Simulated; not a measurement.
# C₃H₁₀OSi: a spread of methods and bases

How do the results and run time of C₃H₁₀OSi respond when the settings are drawn wide?

The runs use an electronic-structure code, Gaussian basis; the settings change from run to run.

## (1) The relaxed structure

The geometry comes from an earlier relaxation with PBE0-D4 in a triple-zeta def2 set; it is a stationary point, not always the lowest conformer.

SMILES `CC[SiH2]CO`, 15 atoms, charge 0, spin multiplicity 1.

Atoms are counted from 1 here; the program's logs count them from 0.

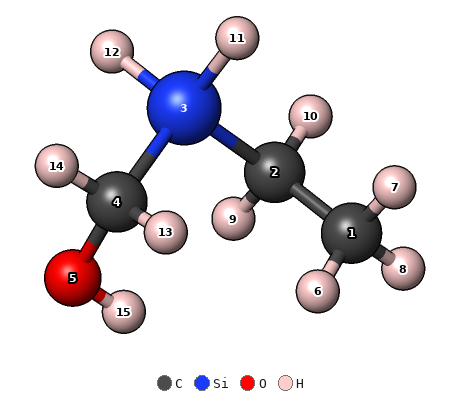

The geometry (carbon dark grey, silicon blue, oxygen red, hydrogen pink); atoms are numbered from 1 in the order of the file.

As a file:

```
C    -1.5849   -0.4768   -0.8320
C    -0.1504   -0.9982   -0.8127
Si    0.7773   -0.6157    0.7771
C     0.8310    1.2579    1.0521
O     1.3497    1.9604   -0.0738
H    -1.6256    0.6112   -0.7249
H    -2.1727   -0.8993   -0.0130
H    -2.0943   -0.7284   -1.7656
H     0.4212   -0.5896   -1.6544
H    -0.1389   -2.0838   -0.9563
H     0.0823   -1.2520    1.9351
H     2.1631   -1.1536    0.6954
H    -0.1579    1.6412    1.3424
H     1.4990    1.4857    1.8872
H     0.7793    1.7904   -0.8272
```

## (2) HSE06/def2-mTZVP

Options: D4 dispersion.

Input file in.yaml:

```yaml
crystal:
  periodic: [false, false, false]
  atoms:
    - {symbol: C, position_ang: [-1.584893, -0.476814, -0.832009]}
    - {symbol: C, position_ang: [-0.150380, -0.998225, -0.812662]}
    - {symbol: Si, position_ang: [0.777253, -0.615743, 0.777100]}
    - {symbol: C, position_ang: [0.831038, 1.257948, 1.052119]}
    - {symbol: O, position_ang: [1.349675, 1.960424, -0.073812]}
    - {symbol: H, position_ang: [-1.625598, 0.611173, -0.724872]}
    - {symbol: H, position_ang: [-2.172671, -0.899285, -0.013010]}
    - {symbol: H, position_ang: [-2.094347, -0.728429, -1.765595]}
    - {symbol: H, position_ang: [0.421203, -0.589595, -1.654367]}
    - {symbol: H, position_ang: [-0.138916, -2.083817, -0.956329]}
    - {symbol: H, position_ang: [0.082315, -1.251986, 1.935134]}
    - {symbol: H, position_ang: [2.163121, -1.153649, 0.695435]}
    - {symbol: H, position_ang: [-0.157862, 1.641249, 1.342355]}
    - {symbol: H, position_ang: [1.498955, 1.485675, 1.887160]}
    - {symbol: H, position_ang: [0.779304, 1.790376, -0.827247]}
basis:
  gaussian: {orbitals: def2-mTZVP}
hamiltonian: {xc: {name: HSE06}, dispersion: d4}
output: {forces: true}
```

Started as:

```bash
dft run in.yaml --threads 4 --pin off --events-out ev --progress --plain --max-ram 10444MiB
```

The log of the run (excerpt; [...] marks lines left out):

```text
Functional definition: HSE06
  name "HSE06"
  cite "Heyd, Scuseria & Ernzerhof, J. Chem. Phys. 118, 8207 (2003) doi:10.1063/1.1564060"
  cite "Krukau, Vydrov, Izmaylov & Scuseria, J. Chem. Phys. 125, 224106 (2006) doi:10.1063/1.2404663"
  cite "Heyd & Scuseria, J. Chem. Phys. 120, 7274 (2004) doi:10.1063/1.1668634"
  cite "Ernzerhof & Perdew, J. Chem. Phys. 109, 3313 (1998) doi:10.1063/1.476928"
  cite "Perdew, Burke & Ernzerhof, Phys. Rev. Lett. 77, 3865 (1996) doi:10.1103/PhysRevLett.77.3865"
  parent pbe
[...]
  # The whole range is PBE's own exchange, as in plane waves. The composition of these papers is wPBEh.
[...]
1287 factors; integrals over basis functions are off by at most 1.1e-3 eV
154 factors; integrals over basis functions are off by at most 3.8e-7 eV
[...]
mean field -13190.19599834 eV, -484.7307623029 hartree, gradient 5.8e-5 eV, S^2 0.000000; 0 other end points of the search recorded, 0 dependent functions left out
[...]
reference -13190.19604499 eV, -484.7307640175 hartree; 25, 25 occupied and 108, 108 virtual orbitals, 1287 factors
Total energy: -13190.43090753 eV, -484.7393950564 hartree
Atom 0 at    -1.584893    -0.476814    -0.832009 Å, force     0.039524    -0.017181     0.006387 eV/Å
Atom 1 at    -0.150380    -0.998225    -0.812662 Å, force    -0.033012    -0.016234    -0.040243 eV/Å
Atom 2 at     0.777253    -0.615743     0.777100 Å, force     0.027827    -0.043430     0.046289 eV/Å
Atom 3 at     0.831038     1.257948     1.052119 Å, force    -0.041075     0.008020     0.075074 eV/Å
Atom 4 at     1.349675     1.960424    -0.073812 Å, force     0.156943     0.084243     0.066715 eV/Å
Atom 5 at    -1.625598     0.611173    -0.724872 Å, force    -0.010742     0.009575    -0.002378 eV/Å
Atom 6 at    -2.172671    -0.899285    -0.013010 Å, force    -0.011893    -0.002172    -0.004549 eV/Å
Atom 7 at    -2.094347    -0.728429    -1.765595 Å, force    -0.006386     0.000610    -0.002392 eV/Å
Atom 8 at     0.421203    -0.589595    -1.654367 Å, force    -0.014925    -0.012686    -0.028617 eV/Å
Atom 9 at    -0.138916    -2.083817    -0.956329 Å, force    -0.019715    -0.003303    -0.034695 eV/Å
Atom 10 at     0.082315    -1.251986     1.935134 Å, force    -0.006050    -0.023573     0.030128 eV/Å
Atom 11 at     2.163121    -1.153649     0.695435 Å, force     0.031458    -0.020472     0.010541 eV/Å
Atom 12 at    -0.157862     1.641249     1.342355 Å, force     0.001061     0.022918     0.003509 eV/Å
Atom 13 at     1.498955     1.485675     1.887160 Å, force    -0.002391     0.031903    -0.000634 eV/Å
Atom 14 at     0.779304     1.790376    -0.827247 Å, force    -0.110625    -0.018217    -0.125137 eV/Å
Dipole moment:    -0.330300    -0.150404    -0.112110 e Å
```

Run time: 2.1 s. Hardware: 4 threads of AMD EPYC 7B13, shared host.

Largest force 0.190 eV/Å, dipole 1.82 D.

## (3) RPBE/def2-TZVP

This run has D4 dispersion, high accuracy, the search for lower states set to full.

in.yaml: that of step 2 with these lines changed.

```diff
@@ -19,4 +19,5 @@
 basis:
-  gaussian: {orbitals: def2-mTZVP}
-hamiltonian: {xc: {name: HSE06}, dispersion: d4}
-output: {forces: true}
+  gaussian: {orbitals: def2-TZVP}
+hamiltonian: {xc: {name: RPBE}, dispersion: d4}
+accuracy: high
+scf: {lower_state_search: full}
```

The command is unchanged.

The log of the run:

```text
Functional definition: RPBE
  name "RPBE"
  cite "Hammer, Hansen & Nørskov, Phys. Rev. B 59, 7413 (1999) doi:10.1103/PhysRevB.59.7413"
  cite "Perdew, Burke & Ernzerhof, Phys. Rev. Lett. 77, 3865 (1996) doi:10.1103/PhysRevLett.77.3865"
  parameter kappa = 0.804
  parameter beta = 0.06672455060314922
  exchange = rpbe_x(kappa = kappa, mu = beta*pi^2/3)
  correlation = pbe_c(beta = beta)
4243 factors; integrals over basis functions are off by at most 2.6e-8 eV
mean field evaluation 1: about -13183.3240 eV, gradient 8.7e1 eV
mean field evaluation 2: about -13183.3066 eV, gradient 8.7e1 eV
mean field evaluation 4: about -13199.1903 eV, gradient 2.3e1 eV
mean field evaluation 8: about -13200.2871 eV, gradient 6.9e-1 eV
mean field evaluation 16: about -13200.2882 eV, gradient 3.8e-4 eV
mean field -13200.28822691 eV, -485.1016448624 hartree, gradient 5.3e-8 eV, S^2 0.000000; 0 other end points of the search recorded, 0 dependent functions left out
reference -13200.28823148 eV, -485.1016450303 hartree; 25, 25 occupied and 196, 196 virtual orbitals, 4243 factors
Total energy: -13201.36046957 eV, -485.1410490531 hartree
```

Run time: 9 s. Hardware: 4 threads of AMD EPYC 7B13, shared host; peak memory 1.3 GiB.

## (4) RPA/x2c-TZVPPall

Set apart from the defaults: coordinates scaled by 1.25, a point charge of 0.50 e beside it, correlated electrons set to outside_noble_gas.

Input file in.yaml:

```yaml
crystal:
  periodic: [false, false, false]
  atoms:
    - {symbol: C, position_ang: [-1.981116, -0.596018, -1.040011]}
    - {symbol: C, position_ang: [-0.187975, -1.247781, -1.015828]}
    - {symbol: Si, position_ang: [0.971567, -0.769679, 0.971375]}
    - {symbol: C, position_ang: [1.038798, 1.572434, 1.315148]}
    - {symbol: O, position_ang: [1.687094, 2.450530, -0.092264]}
    - {symbol: H, position_ang: [-2.031998, 0.763967, -0.906090]}
    - {symbol: H, position_ang: [-2.715839, -1.124106, -0.016263]}
    - {symbol: H, position_ang: [-2.617934, -0.910537, -2.206993]}
    - {symbol: H, position_ang: [0.526504, -0.736994, -2.067959]}
    - {symbol: H, position_ang: [-0.173645, -2.604771, -1.195411]}
    - {symbol: H, position_ang: [0.102894, -1.564983, 2.418917]}
    - {symbol: H, position_ang: [2.703901, -1.442061, 0.869294]}
    - {symbol: H, position_ang: [-0.197327, 2.051561, 1.677944]}
    - {symbol: H, position_ang: [1.873694, 1.857094, 2.358950]}
    - {symbol: H, position_ang: [0.974131, 2.237970, -1.034059]}
basis:
  gaussian: {orbitals: x2c-TZVPPall, point_charges: [{charge: 0.50, position_ang: [5.260, 0.454, 0.308]}]}
hamiltonian: {xc: {name: HF}}
correlation: {method: rpa, electrons: outside_noble_gas}
```

The command is unchanged.

The log of the run:

```text
Functional definition: HF
  name "HF"
  cite "Fock, Z. Phys. 61, 126 (1930) doi:10.1007/BF01340294"
  parent pbe
  exchange = exact_x
  correlation = 0
1781 factors; integrals over basis functions are off by at most 1.1e-3 eV
mean field evaluation 1: about -13150.9477 eV, gradient 3.9e1 eV
mean field evaluation 2: about -13151.1439 eV, gradient 4.0e1 eV
mean field evaluation 4: about -13155.5908 eV, gradient 4.8e0 eV
mean field evaluation 8: about -13155.7279 eV, gradient 4.6e-1 eV
mean field evaluation 16: about -13155.7295 eV, gradient 2.7e-6 eV
mean field -13155.72950902 eV, -483.4641421829 hartree, gradient 2.7e-6 eV, S^2 0.000000; 0 other end points of the search recorded, 0 dependent functions left out
9 core orbitals not correlated: weight in the atoms' cores, before any rotation towards them, 1.000 or more for the frozen orbitals, at most 0.000 for the correlated occupied ones
reference -13155.72950902 eV, -483.4641421829 hartree; 16, 16 occupied and 281, 281 virtual orbitals, 1781 factors
Total energy: -13186.78277557 eV, -484.6053286797 hartree
Relativity: scalar
```

It took 6.5 s on 4 threads of AMD EPYC 7B13, shared host; peak memory 0.8 GiB.

## (5) B3LYP/aug-cc-pVDZ

Set apart from the defaults: D4 dispersion.

Input file in.yaml:

```yaml
crystal:
  periodic: [false, false, false]
  atoms:
    - {symbol: C, position_ang: [-1.584893, -0.476814, -0.832009]}
    - {symbol: C, position_ang: [-0.150380, -0.998225, -0.812662]}
    - {symbol: Si, position_ang: [0.777253, -0.615743, 0.777100]}
    - {symbol: C, position_ang: [0.831038, 1.257948, 1.052119]}
    - {symbol: O, position_ang: [1.349675, 1.960424, -0.073812]}
    - {symbol: H, position_ang: [-1.625598, 0.611173, -0.724872]}
    - {symbol: H, position_ang: [-2.172671, -0.899285, -0.013010]}
    - {symbol: H, position_ang: [-2.094347, -0.728429, -1.765595]}
    - {symbol: H, position_ang: [0.421203, -0.589595, -1.654367]}
    - {symbol: H, position_ang: [-0.138916, -2.083817, -0.956329]}
    - {symbol: H, position_ang: [0.082315, -1.251986, 1.935134]}
    - {symbol: H, position_ang: [2.163121, -1.153649, 0.695435]}
    - {symbol: H, position_ang: [-0.157862, 1.641249, 1.342355]}
    - {symbol: H, position_ang: [1.498955, 1.485675, 1.887160]}
    - {symbol: H, position_ang: [0.779304, 1.790376, -0.827247]}
basis:
  gaussian: {orbitals: aug-cc-pVDZ}
hamiltonian: {xc: {name: B3LYP}, dispersion: d4}
```

Launched as before.

The log of the run (excerpt; [...] marks lines left out):

```text
Functional definition: B3LYP
  name "B3LYP"
  cite "Stephens, Devlin, Chabalowski & Frisch, J. Phys. Chem. 98, 11623 (1994) doi:10.1021/j100096a001"
  cite "Becke, Phys. Rev. A 38, 3098 (1988) doi:10.1103/PhysRevA.38.3098"
  cite "Lee, Yang & Parr, Phys. Rev. B 37, 785 (1988) doi:10.1103/PhysRevB.37.785"
  cite "Vosko, Wilk & Nusair, Can. J. Phys. 58, 1200 (1980) doi:10.1139/p80-159"
[...]
1860 factors; their error is unknown
[...]
mean field -13199.92352508 eV, -485.0882423172 hartree, gradient 3.4e-5 eV, S^2 0.000000; 0 other end points of the search recorded, 0 dependent functions left out
reference -13199.92393671 eV, -485.0882574443 hartree; 25, 25 occupied and 184, 184 virtual orbitals, 1860 factors
Total energy: -13200.39916367 eV, -485.1057217130 hartree
```

It took 2.8 s on 4 threads of AMD EPYC 7B13, shared host.

## (6) PBE0-DH/cc-pVTZ-DK

Options: unrestricted orbitals, atoms shaken by 0.15 Å, density fitting with def2-universal-jkfit, a point charge of 0.50 e beside it.

Input file in.yaml:

```yaml
crystal:
  periodic: [false, false, false]
  atoms:
    - {symbol: C, position_ang: [-1.602855, -0.515457, -0.773520]}
    - {symbol: C, position_ang: [-0.043502, -1.255662, -0.598408]}
    - {symbol: Si, position_ang: [1.008762, -0.582264, 0.983638]}
    - {symbol: C, position_ang: [0.952033, 1.442301, 0.840567]}
    - {symbol: O, position_ang: [1.366560, 1.926763, -0.009080]}
    - {symbol: H, position_ang: [-1.601687, 0.808607, -0.675590]}
    - {symbol: H, position_ang: [-2.123062, -1.007817, -0.065967]}
    - {symbol: H, position_ang: [-2.252949, -0.750559, -1.958976]}
    - {symbol: H, position_ang: [0.284124, -0.449027, -1.733870]}
    - {symbol: H, position_ang: [-0.108215, -2.071221, -0.874600]}
    - {symbol: H, position_ang: [0.180602, -1.370734, 1.962984]}
    - {symbol: H, position_ang: [2.017739, -1.004530, 0.733020]}
    - {symbol: H, position_ang: [0.058706, 1.324908, 1.298994]}
    - {symbol: H, position_ang: [1.517282, 1.630057, 1.867285]}
    - {symbol: H, position_ang: [0.874564, 1.631557, -0.873732]}
basis:
  gaussian: {orbitals: cc-pVTZ-DK, fitting: {mean_field: def2-universal-jkfit}, point_charges: [{charge: 0.50, position_ang: [6.044, 0.460, -0.580]}]}
magnetization: {spin_polarized: true, initial_magnetization: 0}
hamiltonian: {xc: {name: PBE0-DH}}
```

Launched as before.

The log of the run (excerpt; [...] marks lines left out):

```text
Functional definition: PBE0-DH
  name "PBE0-DH"
  cite "Brémond & Adamo, J. Chem. Phys. 135, 024106 (2011) doi:10.1063/1.3604569"
  cite "Perdew, Burke & Ernzerhof, Phys. Rev. Lett. 77, 3865 (1996) doi:10.1103/PhysRevLett.77.3865"
[...]
610 factors; integrals over basis functions are off by at most 1.1e0 eV
[...]
mean field -13193.51667680 eV, -484.8527949858 hartree, gradient 7.2e-6 eV, S^2 0.000000; 0 other end points of the search recorded, 0 dependent functions left out
9 core orbitals not correlated: weight in the atoms' cores, before any rotation towards them, 1.000 or more for the frozen orbitals, at most 0.000 for the correlated occupied ones
reference -13193.51670013 eV, -484.8527958430 hartree; 16, 16 occupied and 269, 269 virtual orbitals, 610 factors
second order -30.76812468 eV of doubles, -0.00000000 eV of singles
Total energy: -13197.36271572 eV, -484.9941343088 hartree
Relativity: scalar
```

Wall time 6 s (4 threads of AMD EPYC 7B13, shared host).

⟨S²⟩ 0.000.

(Continued in part 2 of 2.)
